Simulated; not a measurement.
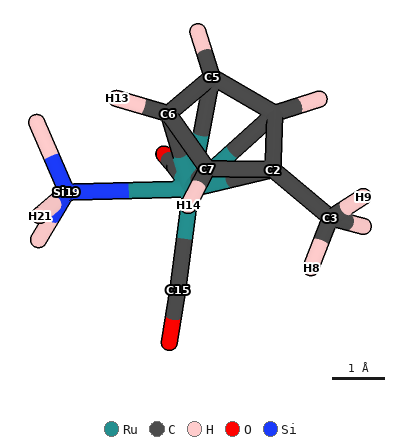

**Figure 1.** The structure as given in the input (stick view, seen at a tilt; atoms are numbered from 1 in the order of the input). Sticks mark near contacts.

# C8H10O2RuSi: single-point calculation

The run: single-point calculation of C8H10O2RuSi (Ru(C5H4Me)(CO)2(SiH3)), multiplicity 3. Method and program: UKS BHLYP-D4/def2-TZVP.

The geometry comes from this level: PBE0-D4/def2-SVP.

**What the program printed**
```
Functional definition: BHLYP
  name "BHLYP"
  cite "Becke, J. Chem. Phys. 98, 1372 (1993) doi:10.1063/1.464304"
  cite "Becke, Phys. Rev. A 38, 3098 (1988) doi:10.1103/PhysRevA.38.3098"
  cite "Lee, Yang & Parr, Phys. Rev. B 37, 785 (1988) doi:10.1103/PhysRevB.37.785"
  parameter a = 0.5
  exchange = (1 - a)*b88_x + a*exact_x
  correlation = lyp_c
these checks for a lower state are left out or cut short: starts
3285 factors; their error is unknown
the host lacks memory for fits, so the integrals are decomposed
3086 factors; integrals over basis functions are off by at most 1.3e-3 eV
mean field evaluation 1: about -23006.2341 eV, gradient 8.5e0 eV
mean field evaluation 2: about -23006.5275 eV, gradient 3.8e-1 eV
mean field evaluation 4: about -23007.0474 eV, gradient 2.1e-2 eV
mean field evaluation 8: about -23007.0474 eV, gradient 2.1e-5 eV
mean field -23007.04744489 eV, -845.4933988628 hartree, gradient 2.2e-5 eV, S^2 2.026480; 0 other end points of the search recorded, 0 dependent functions left out
reference -23007.04770889 eV, -845.4934085647 hartree; 53, 51 occupied and 394, 396 virtual orbitals, 3086 factors
Total energy: -23008.08376413 eV, -845.5314828926 hartree
Checks for a lower state left out: starts
```

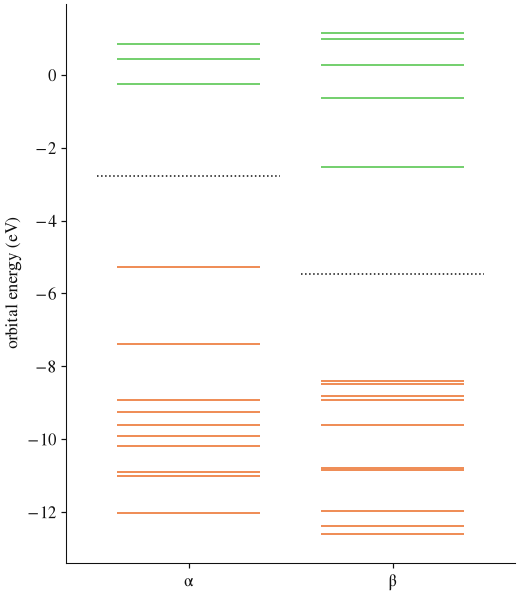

**Figure 2.** Orbital energies near the frontier for α and β spins; the dotted line parts filled from empty levels, and levels within 0.02 eV of each other stand side by side. α: highest filled −5.28 eV, lowest empty −0.25 eV, 5.03 eV apart; β: highest filled −8.41 eV, lowest empty −2.52 eV, 5.89 eV apart.

The run was set up as follows.

**The input**
```yaml
crystal:
  periodic: [false, false, false]
  atoms:
    - {symbol: Ru, position_ang: [-0.200611, 0.237258, -0.726763]}
    - {symbol: C, position_ang: [0.645945, 0.758824, 1.431194]}
    - {symbol: C, position_ang: [1.815659, 1.654151, 1.663784]}
    - {symbol: C, position_ang: [-0.738184, 1.165454, 1.343245]}
    - {symbol: C, position_ang: [-1.546523, 0.011181, 1.221666]}
    - {symbol: C, position_ang: [-0.673731, -1.105426, 1.101129]}
    - {symbol: C, position_ang: [0.670737, -0.644427, 1.293114]}
    - {symbol: H, position_ang: [2.731486, 1.232624, 1.225904]}
    - {symbol: H, position_ang: [1.990689, 1.789717, 2.743927]}
    - {symbol: H, position_ang: [1.653463, 2.650470, 1.228537]}
    - {symbol: H, position_ang: [-1.098916, 2.189911, 1.436489]}
    - {symbol: H, position_ang: [-2.631767, -0.012306, 1.138727]}
    - {symbol: H, position_ang: [-0.980099, -2.147780, 1.014966]}
    - {symbol: H, position_ang: [1.563058, -1.268747, 1.278731]}
    - {symbol: C, position_ang: [1.480415, 0.093327, -1.766208]}
    - {symbol: O, position_ang: [2.061442, 0.279186, -2.751141]}
    - {symbol: C, position_ang: [-1.508085, 0.793978, -1.924566]}
    - {symbol: O, position_ang: [-2.304699, 1.128965, -2.684172]}
    - {symbol: Si, position_ang: [-0.656628, -1.835757, -1.880651]}
    - {symbol: H, position_ang: [-2.051544, -2.323454, -1.619575]}
    - {symbol: H, position_ang: [0.275511, -2.909471, -1.403069]}
    - {symbol: H, position_ang: [-0.497620, -1.737675, -3.365268]}
basis:
  gaussian: {orbitals: def2-TZVP, initial_orbitals: start.molden}
magnetization: {spin_polarized: true, initial_magnetization: 2}
hamiltonian: {xc: {name: BHLYP}, dispersion: d4}
scf: {omitted_lower_state_checks: [starts]}
output: {orbitals: {seedname: orbitals}}
```

Run as:
```bash
dft run in.yaml --threads 4 --pin off --events-out ev --progress --plain --max-ram 6963MiB
```

**Key numbers**

| quantity | value |
| --- | --- |
| outcome | converged |
| total energy | −23008.0838 eV |
| mean-field energy | −23007.0477 eV |
| dispersion energy | −1.0361 eV |
| ⟨S²⟩ | 2.026 |
| SCF solution under orbital rotations | stable |
| HOMO (either spin) | −5.28 eV |
| LUMO (either spin) | −2.52 eV |
| hardware | 4 threads of Arm Neoverse V2, 23 GiB of memory available, shared host |
| wall time | 48 s (CPU time 3.1 min) |
| peak memory | 3.4 GiB |
